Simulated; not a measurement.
# From PBE to G0W0: PtSe2 (layers cut from the bulk crystal), part 2 of 2

Aim: the quasiparticle gap of PtSe2 (layers cut from the bulk crystal), starting from PBE.

PBE, then G0W0 on it, plane waves, PAW. Known limits of the many-body steps: not at the basis limit; coarse mesh for a sheet; no spin polarisation; d states lean on the start; no spin-orbit coupling.

So far. Step 3 (The PBE band structure): The gap is indirect, with the least direct gap 0.19 eV higher.

## Step 4: One-shot GW

G0W0 replaces the xc potential by the self-energy, built once from these orbitals. Only a window of levels is corrected, while the sums run over the empty bands that the input names.

This step: G0W0 on PBE, plane waves, PAW.

input.yaml

```yaml
crystal:
  lattice:
    - [3.7096730211, 0.0, 0.0]
    - [-1.8548365106, 3.212671076, 0.0]
    - [0.0, 0.0, 28.5]
  atoms:
    - { symbol: Se, position: [0.6666666667, 0.3333333333, 0.4536101987] }
    - { symbol: Pt, position: [0.0, 0.0, 0.5] }
    - { symbol: Se, position: [0.3333333333, 0.6666666667, 0.5463898013] }
  periodic: [true, true, false]
kpoints:
  mp_grid: { grid: [6, 6, 1] }
hamiltonian:
  xc: pbe
scf:
  occupations: { method: fixed }
  convergence: { dr2_threshold: 1.0e-10 }
gw:
  n_empty_bands: 451
  ecut_chi: 70.0
  qp_bands: [v2, c2]
  qp_kpoints: band_edges
  screening: { model: contour_deformation }
```

Started as:

```console
$ dft run input.yaml --threads 3 --pin off --max-ram 92160MiB --backend cuda --events-out ev --progress --plain --runs-dir out --devices 1 --max-vram 13GiB
```

Numbers of over 12 decimals in the logs are rounded to 6 here.

Log:

```text
GPUs: using 1 of 1 available (devices: 1).
[...]
GPU FFT provider: cuFFT
GPU libraries: cuBLAS 13.8.2, cuFFT 12.4.0, cuSOLVER 12.3.4
Crystal: 3 atoms, lattice volume = 339.662 Å³
Basis set: ecut = 420 eV, 6671 PW (Γ)
Bands: 30, of which v1, the nominal top of the filled ones, is band 25 counted from 1 (24 counted from 0)
Symmetry: 12 space group operations
[...]
k-points: 7 of 36
[...]
GPU buffer pool allocated for 120000 grid points (all kernels)
[...]
SCF iter   1: F=—  HF=-23462.357883 eV  |F-HF|=—  |Δ(HF+E_count)|=         —  Δρ=1.50e-3  dr2=8.33e-3  ethr=1.77e-3  ⟨swp⟩=6.3  Hψ=877  notcnv=0  defer=21
[...]
SCF iter   9: F=-23462.350236 eV  HF=-23462.350236 eV  |F-HF|=1.46e-11  |Δ(HF+E_count)|=  9.68e-10  Δρ=1.44e-7  dr2=8.32e-11  ethr=1.00e-12  ⟨swp⟩=19.4  Hψ=1189  notcnv=0
SCF 1 converged in 9 iterations: F = -23462.350236 eV  dr2 = 8.32e-11
[...]
the band table was solved once the SCF had ended and its energy, with any forces and stress, was formed, with the checks that follow a solve (1239 applications of the Hamiltonian). They found nothing against the state; the energy, forces and stress were not computed again (output.eigenvalues in the input reference)
[...]
G₀W₀ screening: q 1/7
[... further progress lines ...]
SCF converged after 9 iterations
Free energy (F): -23462.350236 eV
[...]
Internal energy: -23462.350236 eV  (E = F + TS)
E sigma→0 (E₀):  -23462.350236 eV
Fermi energy:    -5.668929 eV
[...]
--- Band table (eV; the first three rows and the last of 7) ---
  k-point 0: bands = [... 21 lower, -6.9595, -6.3264, -5.6689, -5.6689, -2.6999, -2.6999, -1.1514 (-1.1516°), -0.4460, ... 1 higher]
  k-point 1: bands = [... 21 lower, -7.6512, -5.9422, -5.8656, -5.7362, -4.0280, -3.0202, -0.3488 (-0.3499°), -0.0366, ... 1 higher]
  k-point 2: bands = [... 21 lower, -7.9806, -7.0672, -6.5020, -6.2755, -3.8722, -3.0717, -0.6850, 0.8252, ... 1 higher]
  k-point 6: bands = [... 21 lower, -8.1990, -7.9652, -6.6466, -6.6466, -3.8840, -3.8840, 0.3920, 2.4556, ... 1 higher]
  ° read free of the cell's end (the report's vacuum.weakly_bound_levels)
--- G₀W₀: contour deformation, 7 samples at zero and on the imaginary axis and 1 off it, 36 q-points, 451 empty bands' worth ---
  eigenvalues of the whole cell's RPA ε∞ on this k-mesh (on a slab, of 1 + 4πα/V) = 1.1656, 4.2463, 4.2463; static W/v taken at q = 0 is 0.454013
  bands read: the sum over 476 bands ends inside a degenerate multiplet in 1 slot, whose members it reads at an even weight; the widest, k=6: bands 476 to 477 (counted from 1) at 1/2 each
  gw.qp_kpoints: band_edges: 6 of 7 stored k-points solved, in 1 pass; an edge of the gap read off the rows below is read off those points alone
    valence top: of the k-points left out ik 3 came nearest to being solved in a further pass, in band 25 (counted from 1, as in the quasiparticle table): it holds the edge there only if its correction is more favourable than any solved in that band by at least 1.459 eV; those differ by 0.054 eV
    conduction bottom: of the k-points left out ik 3 came nearest to being solved in a further pass, in band 26 (counted from 1, as in the quasiparticle table): it holds the edge there only if its correction is more favourable than any solved in that band by at least 0.767 eV; those differ by 0.062 eV
    ik  band        ε_KS         Σx   Σc(E_QP)       V_xc       Z   E_QP_lin       E_QP  E_QP is
     0    24     -5.6689   -17.6595     1.2845   -16.0734  0.7122    -5.9739    -5.9704  root
     0    25     -5.6689   -17.6595     1.2845   -16.0734  0.7122    -5.9739    -5.9704  root
     0    26     -2.6999   -16.9661    -2.9878   -20.5348  0.6752    -2.1003    -2.1191  root
     0    27     -2.6999   -16.9661    -2.9878   -20.5348  0.6752    -2.1003    -2.1191  root
     1    24     -5.8656   -20.8886     2.2171   -18.3369  0.7059    -6.2048    -6.2001  root
     1    25     -5.7362   -19.4594     1.7018   -17.4530  0.7121    -6.0444    -6.0408  root
     1    26     -4.0280   -16.0617    -2.4819   -19.0715  0.7203    -3.4890    -3.5001  root
     1    27     -3.0202   -16.3351    -3.0097   -19.9201  0.6897    -2.4181    -2.4449  root
     2    24     -6.5020   -21.2583     2.4053   -18.5230  0.7004    -6.8375    -6.8321  root
     2    25     -6.2755   -20.6186     2.4062   -17.8572  0.6944    -6.6369    -6.6307  root
     2    26     -3.8722   -16.2658    -2.6150   -19.4177  0.7124    -3.3228    -3.3352  root
     2    27     -3.0717   -16.2808    -3.0852   -19.9465  0.6885    -2.4663    -2.4913  root
     4    24     -6.3725   -23.7712     3.0274   -20.4185  0.6944    -6.7030    -6.6978  root
     4    25     -5.7502   -19.5237     1.9232   -17.2577  0.7067    -6.0979    -6.0930  root
     4    26     -3.9289   -15.1792    -2.7136   -18.4115  0.7156    -3.3988    -3.4102  root
     4    27     -3.8163   -16.0818    -2.7709   -19.4167  0.7122    -3.2382    -3.2524  root
     5    24     -7.0808   -21.6161     2.9515   -18.3138  0.6737    -7.4404    -7.4315  root
     5    25     -6.3153   -22.4824     2.7077   -19.4422  0.6974    -6.6530    -6.6478  root
     5    26     -3.8955   -15.7015    -2.6995   -18.9282  0.7125    -3.3564    -3.3684  root
     5    27     -3.3769   -16.5737    -3.1277   -20.2948  0.6956    -2.7630    -2.7835  root
     6    24     -6.6466   -25.2057     3.4472   -21.4392  0.6878    -6.9713    -6.9659  root
     6    25     -6.6466   -25.2057     3.4472   -21.4392  0.6878    -6.9713    -6.9659  root
     6    26     -3.8840   -15.8173    -2.8777   -19.2469  0.7094    -3.3184    -3.3321  root
     6    27     -3.8840   -15.8173    -2.8777   -19.2469  0.7094    -3.3184    -3.3321  root
```

The job ended after 23 s (1 × NVIDIA H100 80GB HBM3 (shared by 6 runs) with 3 threads of AMD EPYC 7R13 (Zen 3), shared host; peak memory 1.8 GiB).

This step gave:

- bands summed: 476
- plane waves in the screening matrix: 477
- q-points in the mesh: 36
- G0W0 gap on the mesh: 2.470 eV
- k of the valence top: 0, 0, 0
- k of the conduction bottom: 0, 0.1667, 0
- starting gap on the mesh: 1.641 eV
- Z at the valence top: 0.7122
- Z at the conduction bottom: 0.7203
- least direct G0W0 gap on the computed points: 2.541 eV

The gap on the mesh goes from 1.64 eV to 2.47 eV, a correction of +0.83 eV. Between the two edge states, bare exchange in place of the xc potential would open the gap by 4.60 eV, and correlation takes back 3.77 eV. The start differs from the 1.39 eV found before because this mesh misses an edge.

Limits: finite bands, cutoff and mesh; coarse mesh for a sheet; no spin polarisation; d states lean on the start; no spin-orbit coupling. v1 is the top filled band, c1 the lowest empty one. Levels before and after the correction, in eV, zero at the valence-band top of each column:

```tsv
	conduction bottom	valence top
Kohn-Sham	1.64	0.00
G0W0	2.47	0.00
```

```tsv
	level	occupation	energy (eV)
Kohn-Sham	Γ v2-v1	2	0.000
Kohn-Sham	Γ c1-c2	0	2.969
Kohn-Sham	(0 0.167 0) v2	2	-0.197
Kohn-Sham	(0 0.167 0) v1	2	-0.067
Kohn-Sham	(0 0.167 0) c1	0	1.641
Kohn-Sham	(0 0.167 0) c2	0	2.649
G0W0	Γ v2-v1	2	0.000
G0W0	Γ c1-c2	0	3.851
G0W0	(0 0.167 0) v2	2	-0.230
G0W0	(0 0.167 0) v1	2	-0.070
G0W0	(0 0.167 0) c1	0	2.470
G0W0	(0 0.167 0) c2	0	3.526
```

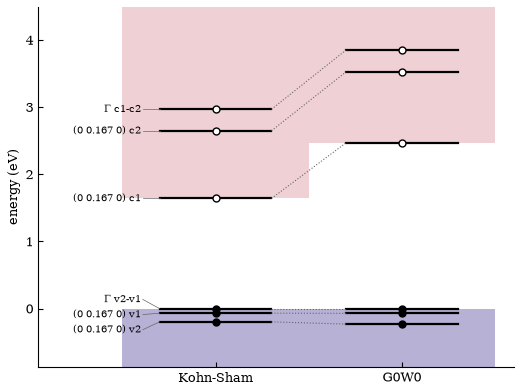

Levels before and after the correction. Shaded: valence and conduction bands. Filled marks are occupied levels, open marks empty ones.

The parts of the quasiparticle energy at the two band edges (eV; QP = start + Σx + Σc − Vxc):

```tsv
run	edge	start	Σx	Σc	Vxc	Z	QP
G0W0	valence top	-5.67	-17.66	1.28	-16.07	0.71	-5.97
G0W0	conduction bottom	-4.03	-16.06	-2.48	-19.07	0.72	-3.50
```

## Step 5: What spin-orbit coupling does to the gap

The many-body steps leave out spin-orbit coupling, so its effect is taken from a two-component run, with twice the bands.

This step: DFT, PBE with spin-orbit coupling, plane waves, PAW.

input.yaml, the sections that differ from step 4:

```yaml
kpoints:
  mp_grid: { grid: [6, 6, 1] }
  band_path:
    path:
      - [0.0, 0.0, 0.0]
      - [0.5, 0.0, 0.0]
      - [0.3333333333, 0.3333333333, 0.0]
      - [0.0333333333, 0.0333333333, 0.0]
      - [0.25, 0.0, 0.0]
      - [0.2, 0.0, 0.0]
    npoints: 1
scf:
  occupations: { method: fixed }
  n_extra_bands: 10
magnetization:
  noncollinear: true
  spin_orbit: true
output:
  eigenvalues: true
  forces: true
  stress: true
# crystal, hamiltonian: as in step 4
# gw: removed
```

Log:

```text
[...]
GPUs: using 1 of 1 available (devices: 1).
[...]
non-collinear run that drives no moment, with spin-orbit: no starting moment large enough to seed its density (crystal.atoms[].spin), no starting occupations that ask for one, no magnetisation constraint and no magnetic field, so the semilocal B_xc is pinned to zero
[...]
GPU FFT provider: cuFFT
GPU libraries: cuBLAS 13.8.2, cuFFT 12.4.0, cuSOLVER 12.3.4
Crystal: 3 atoms, lattice volume = 339.662 Å³
Basis set: ecut = 420 eV, 6671 PW (Γ), exchange–correlation on 50×50×384 points (8 copies of the dense FFT grid, shifted against one another)
Bands: 60, of which v1, the nominal top of the filled ones, is band 50 counted from 1 (49 counted from 0)
Symmetry: 12 space group operations + 12 with time reversal
[...]
k-points: 7 of 36
Projection manifold: j_resolved (fully-relativistic pseudo-atomic orbitals)
[...]
GPU buffer pool allocated for 120000 grid points (all kernels)
[...]
SCF iter   1: F=—  HF=-23498.125852 eV  |F-HF|=—  |Δ(HF+E_count)|=         —  Δρ=3.60e-2  dr2=4.64e0  dr2_m=0.00e0 (ungated)  ethr=3.10e-3  |M|=0.00e0 ∫|m|=0.00e0 μB  |m|>n=0.0e0 m-floor=0.0e0 τ_xc=0.0e0  β_m=0.30  ⟨swp⟩=5.9  Hψ=890  notcnv=0  defer=42
[...]
spin=Noncollinear: Resta preconditioning applied to the charge; magnetization (m_x, m_y, m_z) channels mix plain (no charge-response kernel on spin).
SCF iter   2: F=—  HF=-23497.358410 eV  |F-HF|=—  |Δ(HF+E_count)|=   7.67e-1  Δρ=1.36e-2  dr2=4.05e-1  dr2_m=0.00e0 (ungated)  ethr=3.10e-3  |M|=0.00e0 ∫|m|=0.00e0 μB  |m|>n=0.0e0 m-floor=0.0e0 τ_xc=0.0e0  β_m=0.29  ⟨swp⟩=3.9  Hψ=502  notcnv=0  defer=42
[...]
SCF iter   9: F=-23497.289762 eV  HF=-23497.289762 eV  |F-HF|=7.09e-9  |Δ(HF+E_count)|=   1.53e-7  Δρ=1.25e-6  dr2=5.26e-9  dr2_m=0.00e0 (ungated)  ethr=2.00e-10  |M|=0.00e0 ∫|m|=0.00e0 μB  |m|>n=0.0e0 m-floor=0.0e0 τ_xc=0.0e0  ⟨swp⟩=31.6  Hψ=1777  notcnv=0
SCF 1 converged in 9 iterations: F = -23497.289762 eV  dr2 = 5.26e-9
[...]
SCF converged after 9 iterations
Magnetization: |M| = 0.0000 μB,  M = (+0.0000, +0.0000, +0.0000) μB
Absolute magnetization: 0.0000 μB (∫|m|)
  site 0: m = (+0.0000, +0.0000, +0.0000) μB, |m| = 0.0000 μB  (R = 1.04 Å)
  site 1: m = (+0.0000, +0.0000, +0.0000) μB, |m| = 0.0000 μB  (R = 1.04 Å)
  site 2: m = (+0.0000, +0.0000, +0.0000) μB, |m| = 0.0000 μB  (R = 1.04 Å)
Free energy (F): -23497.289762 eV
[...]
Internal energy: -23497.289762 eV  (E = F + TS)
E sigma→0 (E₀):  -23497.289762 eV
Fermi energy:    -5.467910 eV
[...]
--- Forces (eV/Å), atoms counted from 1 ---
  atom   1  Se     0.00000000     0.00000000    -0.09233394
  atom   2  Pt     0.00000000     0.00000000     0.00000000
  atom   3  Se    -0.00000000    -0.00000000     0.09233394
  max |Σ_I F_I| component: 8.67e-19 eV/Å
--- 2D stress c σ (N/m, compression-positive) ---
        1.261618       0.000000       0.000000
        0.000000       1.261618       0.000000
        0.000000       0.000000       0.000000
  P = ½ c Tr σ = 1.2616 N/m
--- Band table (eV; the first three rows and the last of 7) ---
  k-point 0: bands = [... 46 lower, -5.8327, -5.8327, -5.4679, -5.4679, -2.7249, -2.7249, -2.6797, -2.6797, ... 6 higher]
  k-point 1: bands = [... 46 lower, -5.8190, -5.8190, -5.6011, -5.6011, -4.0195, -4.0195, -3.0226, -3.0226, ... 6 higher]
  k-point 2: bands = [... 46 lower, -6.5966, -6.5966, -6.1281, -6.1281, -3.8529, -3.8529, -3.0733, -3.0733, ... 6 higher]
  k-point 6: bands = [... 46 lower, -6.7102, -6.7102, -6.5291, -6.5291, -3.8774, -3.8774, -3.8652, -3.8652, ... 6 higher]
  ° read free of the cell's end (the report's vacuum.weakly_bound_levels)
```

Run time: 7.8 s. Hardware: 1 × NVIDIA H100 80GB HBM3 (shared by 6 runs) with 3 threads; peak memory 1.1 GiB; 13 s of CPU time.

Numbers from this step:

```
gap                             : 1.209 eV
valence top at                  : Γ
conduction bottom at            : k = (0.250, 0.000, 0.000)
least direct gap                : 1.432 eV
cell height                     : 28.5 Å
thickness between outer atoms   : 2.644 Å
ionisation potential (top face) : 5.468 eV
electron affinity (top face)    : 4.259 eV
```

The gap stands −0.18 eV against PBE.

With spin-orbit coupling the PBE gap goes from 1.385 eV to 1.209 eV, a change of −0.176 eV, read at the same corners and edge points and on the mesh. Added to the G0W0 gap, 2.470 eV, it gives 2.294 eV.

## Step 6: Outcome

| Quantity | Value |
| --- | --- |
| PBE gap | 1.39 eV, indirect |
| G0W0 gap on the mesh | 2.47 eV, from k = Γ to k = (0.000, 0.167, 0.000) |
| with the spin-orbit change | 2.29 eV |
| GW settings | 6×6×1 mesh, 451 empty bands, screening to 70 eV |
| known limits | not at the basis limit; coarse mesh for a sheet; no spin polarisation; d states lean on the start |

**Reading.** The starting gap on the GW mesh lies 0.26 eV above that of the first step, which used other files or more points, so the gap over the zone is lower by roughly that much. G0W0 changes the gap by +0.83 eV, from 1.64 eV to 2.47 eV on the mesh: the valence edge shifts by −0.30 eV and the conduction edge by +0.53 eV on the run's own scale; in a sheet such absolute shifts are far from their band limit. Z is 0.71 and 0.72 at the edges, as usual for well-defined quasiparticles. The GW step took 23 s, about 2.6 times the 8.6 s of the PBE step. The run is at finite bands, cutoff and mesh; with a second rung (205 bands and 38 eV gave 2.39 eV, 476 bands and 70 eV 2.47 eV), a line in one over the bands estimates the limit at 2.53 eV on this mesh. The mesh in the plane is coarse for a sheet; gap and any exciton binding can still move on denser ones. The runs have no spin polarisation. For a closed low-spin shell that is the natural state; where a d or f shell is open it is a constraint, and the gap is then not the crystal's own. With d states at the gap, one-shot GW leans hard on its start.

[Paths, hosts, dates, memory and timing lines, banners, echoed tables and standing remarks are left out of the program output.]

[Logs are printed without paths, hosts, clocks, repeated set-up lines and the standing remarks that a program may print on its own settings, such as how far it seeks lower states.]

[Runs of the session that timed out or met a known fault of the program may be left out.]

[Cells called generated may have been cut or substituted from an entry of the Crystallography Open Database or the Materials Project.]

[Hosts, paths, dates, database ids (printed as entryN), source tags and the programs' standing remarks are cut or masked in the printed files.]
